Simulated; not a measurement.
## Run report: GaSb (charge +0.25), single-point calculation

The run: single-point calculation of GaSb (P6₃mc, 4 atoms in the cell, total charge +0.25). Method and program: DFT r2SCAN, scalar-relativistic, plane waves, PAW, no spin polarisation.

The structure derives from a Materials Project entry.

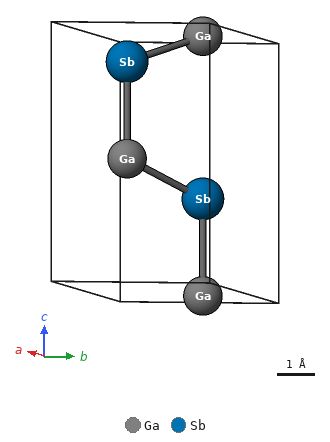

Figure 1. The structure (ball-and-stick view of the cell of the calculation, seen at an oblique angle).

The input
```yaml
crystal:
  lattice:
    - [4.3205190237, 0.0, 0.0]
    - [-2.1602595118, 3.741679232, 0.0]
    - [0.0, 0.0, 7.13296547]
  atoms:
    - { symbol: Ga, position: [0.66666667, 0.33333333, 0.50068308] }
    - { symbol: Ga, position: [0.33333333, 0.66666667, 0.00068308] }
    - { symbol: Sb, position: [0.66666667, 0.33333333, 0.87421692] }
    - { symbol: Sb, position: [0.33333333, 0.66666667, 0.37421692] }
total_charge: 0.25
basis:
  ecutwfc: 500
  fft_grid_basis: typed
kpoints:
  mp_grid: { grid: [9, 9, 6] }
hamiltonian:
  xc: r2scan
  pseudopotentials: { kind: paw }
scf:
  occupations: { method: gaussian, width: 0.05 }
output:
  forces: true
  stress: true
  eigenvalues: true
  bader: true
  write_density: true
  volumetric_format: npy
```

Launch command:
```bash
dft run input.yaml --threads 2 --pin off --max-ram 4096MiB --backend cpu --events-out ev --progress --plain --runs-dir out
```

What the program printed
```
Engine: dft, aarch64-unknown-linux-gnu
Pseudopotentials: kind: paw
Pseudopotential: Ga, paw, valence charge 13, recommended cutoff 500 eV (meta_gga), Ga.paw
Pseudopotential: Sb, paw, valence charge 15, recommended cutoff 500 eV (meta_gga), Sb.paw
Functional definition: r2SCAN
  parameter k0 = 0.174
  parameter k1 = 0.065
  parameter a1 = 4.9479
  exchange = r2scan_x(k0 = k0, k1 = k1, a1 = a1)
  correlation = r2scan_c
Crystal: 4 atoms, lattice volume = 115.311 Å³
Basis set: ecut = 500 eV, 2925 PW (Γ), exchange–correlation on 128×128×216 points (64 copies of the dense FFT grid, shifted against one another)
Bands: 34, of which v1, the nominal top of the filled ones, is band 28 counted from 1 (27 counted from 0)
Symmetry: 12 space group operations
Space group: P63mc (ITA 186), of the structure as read, at distance tolerance 4.9e-5 Å
k-points: 48 of 486 (time reversal used)
Non-local potential: Ga, projectors of the file, l = 0: 2, l = 1: 2, l = 2: 3, l = 3: 1
Non-local potential: Sb, projectors of the file, l = 0: 2, l = 1: 2, l = 2: 2, l = 3: 2
PAW form: soft (Blöchl's): semilocal exchange-correlation on the pseudo side does not see the compensation charge
PAW frozen core: Ga, regenerated for the run's functional (the file was generated under x = pbe(κ = 0.804, μ = 0.2195149727645171), c = pbe(β = 0.06672455060314922))
PAW frozen core: Sb, regenerated for the run's functional (the file was generated under x = pbe(κ = 0.804, μ = 0.2195149727645171), c = pbe(β = 0.06672455060314922))
PAW one-centre angular grid: Ga, 590 points (default); XC on 160 Gauss nodes
PAW one-centre angular grid: Sb, 590 points (default); XC on 160 Gauss nodes
Initial density: superposition of atomic densities (neutral atoms scaled as one to the charged cell's electrons: chi_scale 0, normalization atom), corrected by the library's trained network
Initial wavefunctions: pseudopotential atomic-orbital guess
Functional: x = r2scan, c = r2scan; τ floored in thin density (d = 2e-4 eV/Å³)
SCF iter   1: F=—  HF=-20581.580614 eV  |F-HF|=—  |Δ(HF+E_count)|=         —  Δρ=2.16e-2  dr2=2.85e-1  dr2_τ=5.51e-3  ethr=1.77e-3  ⟨swp⟩=7.1  Hψ=7751  notcnv=0  defer=1
preconditioner: auto → LDOS  [metal: Δε(μ)=0.013 eV  Ē_g=15.065 eV  σ=0.050 eV  W_gap=0.15  n_scr=22 (ndim 8)  ℏωp=20.7 eV  f_vac=0.088  D(μ)=1.38/eV (n_scr^D=2)  β→1.0]
SCF iter   2: F=—  HF=-20581.616712 eV  |F-HF|=—  |Δ(HF+E_count)|=   3.61e-2  Δρ=1.64e-2  dr2=1.84e-1  dr2_τ=1.14e-3  ethr=5.12e-4  ⟨swp⟩=3.0  Hψ=3790  notcnv=0  defer=77
SCF iter   3: F=—  HF=-20581.455966 eV  |F-HF|=—  |Δ(HF+E_count)|=   1.61e-1  Δρ=1.42e-3  dr2=1.64e-3  dr2_τ=4.23e-5  ethr=3.30e-4  ⟨swp⟩=2.8  Hψ=2706  notcnv=0  defer=77
SCF iter   4: F=—  HF=-20581.455379 eV  |F-HF|=—  |Δ(HF+E_count)|=   5.87e-4  Δρ=3.77e-4  dr2=9.87e-5  dr2_τ=2.78e-6  ethr=2.95e-6  ⟨swp⟩=2.0  Hψ=2911  notcnv=0  defer=77
SCF iter   5: F=—  HF=-20581.455461 eV  |F-HF|=—  |Δ(HF+E_count)|=   8.25e-5  Δρ=1.23e-4  dr2=1.23e-5  dr2_τ=2.39e-7  ethr=1.77e-7  ⟨swp⟩=2.0  Hψ=2949  notcnv=0  defer=76
SCF iter   6: F=—  HF=-20581.455491 eV  |F-HF|=—  |Δ(HF+E_count)|=   2.99e-5  Δρ=2.54e-5  dr2=4.50e-7  dr2_τ=1.16e-8  ethr=2.21e-8  ⟨swp⟩=2.0  Hψ=2409  notcnv=0  defer=76
SCF iter   7: F=-20581.455491 eV  HF=-20581.455491 eV  |F-HF|=1.04e-8  |Δ(HF+E_count)|=   1.22e-7  Δρ=5.86e-6  dr2=2.50e-8  dr2_τ=1.14e-9  ethr=1.79e-10  ⟨swp⟩=10.9  Hψ=8481  notcnv=0
SCF 1 converged in 7 iterations: F = -20581.455491 eV  dr2 = 2.50e-8
  greatest PAW one-centre occupation: 0.993 electrons in one spin orbital (limit 2), on the Ga atom at site 1 (counted from 0), in its partial waves of l = 2
```

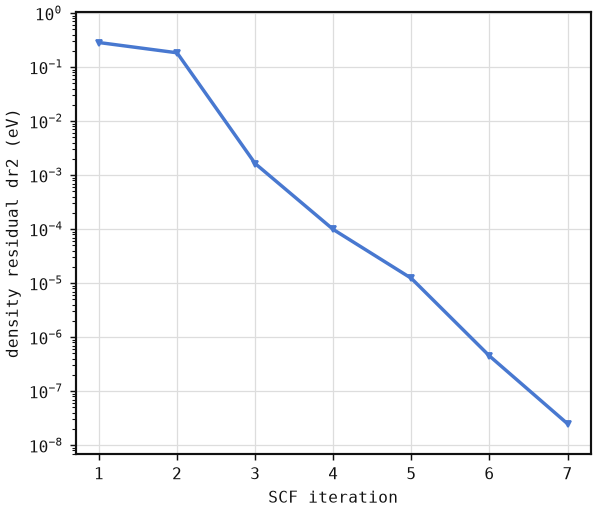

Figure 2. Convergence of the self-consistent field: density residual dr2 against the SCF iteration. The residual falls at every step.

```
SCF converged after 7 iterations
Free energy (F): -20581.455491 eV
Harris-Foulkes:  -20581.455491 eV  (|F-HF|=1.04e-8)
Internal energy: -20581.453764 eV  (E = F + TS)
E sigma→0 (E₀):  -20581.454627 eV
Entropy (-TS):   -0.001727 eV (-0.432 meV/atom)
Fermi energy:    6.866971 eV
--- Per-component energies (eV) ---
  E_band       = -567.656325
  E_kinetic    = 639.586249
  E_local      = -7863.316826  (includes V_loc(G=0)·N_el)
  E_nonlocal   = 1579.791964
  E_hartree    = 3620.980677
  E_xc         = -375.948308
  E_vxc        = -319.719579  (∫ρ·V_xc dr)
  E_paw        = -13212.722537  (= ΣΔE_a)
  E_vpaw       = -1865.919768  (= ΣTr[D̂ρ^β])
  E_aug_tail   = -0.000082  (compensation charges beyond the density's cutoff)
  E_vtau       = 19.957401  (kinetic-family band-sum trace: ∫τ·v_τ [+ j·A + Jᵃ·Aᵃ] dr)
  E_ewald      = -4969.530834
  E_core_change = -0.294066  (= ΣΔE_core)
  E_smearing   = -0.001727  (= −TS)
  E_closure    = 0.000000  (closes the sum)
  E_deformation_potential = 3.244443  (in the stress; not in F)
  Σ components = -20581.455491   (vs F -20581.455491, Δ=0.00e0)
--- Forces (eV/Å), atoms counted from 1 ---
  atom   1  Ga    -0.00000000     0.00000000     0.06325941
  atom   2  Ga     0.00000000    -0.00000000     0.06325941
  atom   3  Sb    -0.00000000     0.00000000    -0.06325514
  atom   4  Sb     0.00000000    -0.00000000    -0.06325514
  max |Σ_I F_I| component: 8.54e-6 eV/Å
--- Stress (GPa, compression-positive) ---
        0.137806       0.000000       0.000000
        0.000000       0.137806       0.000000
        0.000000       0.000000       0.124862
  P = ⅓ Tr σ = 0.1335 GPa (1.335 kbar)
--- Band table (eV; the first three rows and the last of 48) ---
  k-point 0: bands = ["-22.1466", "-22.1466", "-22.1457", "-22.1457", "-22.1427", "-22.1419", "-22.1216", "-22.1216", "-22.1186", "-22.1186", "-8.0896", "-8.0617", "-8.0617", "-8.0603", "-8.0527", "-8.0527", "-8.0090", "-8.0090", "-8.0049", "-8.0049", "-4.4630", "-2.7946", "0.9044", "6.2120", "6.2120", "7.3101", "7.5219", "7.5219", "7.9225", "7.9812", "10.2963", "10.2963", "10.6608", "12.2140"]
  k-point 1: bands = ["-22.1466", "-22.1466", "-22.1458", "-22.1458", "-22.1427", "-22.1420", "-22.1214", "-22.1214", "-22.1188", "-22.1188", "-8.0877", "-8.0623", "-8.0612", "-8.0612", "-8.0534", "-8.0534", "-8.0087", "-8.0087", "-8.0051", "-8.0051", "-4.3892", "-2.9844", "1.2484", "6.1111", "6.2771", "6.2771", "7.3947", "7.3947", "8.0591", "8.8332", "10.4266", "10.4266", "10.7357", "12.0462"]
  k-point 2: bands = ["-22.1464", "-22.1464", "-22.1460", "-22.1460", "-22.1425", "-22.1421", "-22.1208", "-22.1208", "-22.1193", "-22.1193", "-8.0824", "-8.0677", "-8.0597", "-8.0597", "-8.0552", "-8.0552", "-8.0078", "-8.0078", "-8.0057", "-8.0057", "-4.1721", "-3.3983", "2.1210", "4.6603", "6.4657", "6.4657", "7.0940", "7.0940", "8.2870", "8.9984", "10.7552", "10.7552", "11.6357", "11.6495"]
  k-point 47: bands = ["-22.1459", "-22.1459", "-22.1438", "-22.1438", "-22.1386", "-22.1386", "-22.1199", "-22.1199", "-22.1197", "-22.1197", "-8.1015", "-8.1015", "-8.0435", "-8.0435", "-8.0419", "-8.0419", "-8.0098", "-8.0098", "-8.0093", "-8.0093", "-2.1091", "-2.1091", "0.6563", "0.6563", "3.8136", "3.8136", "5.7037", "5.7037", "9.2113", "9.2113", "11.8516", "11.8516", "13.2401", "13.2401"]
--- Bader charges: 4 sites ---
  site symbol  charge [e]  shift [e]
     0     Ga      0.4012     0.0007
     1     Ga      0.4012     0.0007
     2     Sb     -0.2762     0.0007
     3     Sb     -0.2762     0.0007
  estimated error of the sums over rays = 2.9e-4 e
```

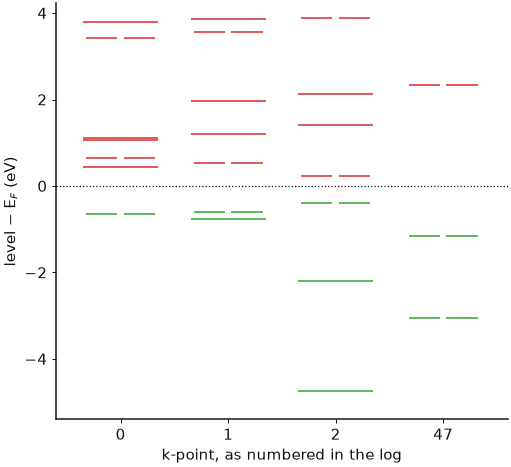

Figure 3. Kohn–Sham levels near the Fermi level (dotted) at the few k-points that the log prints; levels within 0.02 eV of each other stand side by side. The system is metallic on the full mesh.

Summary

| quantity | value |
| --- | --- |
| outcome | converged |
| space group (tolerance 0.01 Å) | P6₃mc (186) |
| electrons treated | 55.750 |
| free energy | −20581.4555 eV |
| Fermi energy | 6.867 eV |
| gap on the k-point mesh | none (metallic) |
| pressure | 0.13 GPa |
| largest force (length of the vector) | 0.063 eV/Å |
| hardware | 2 threads of Arm Neoverse N1, 98 GiB of memory available, shared host |
| wall time | 69 s (CPU time 2.3 min) |
| peak memory | 0.62 GiB |
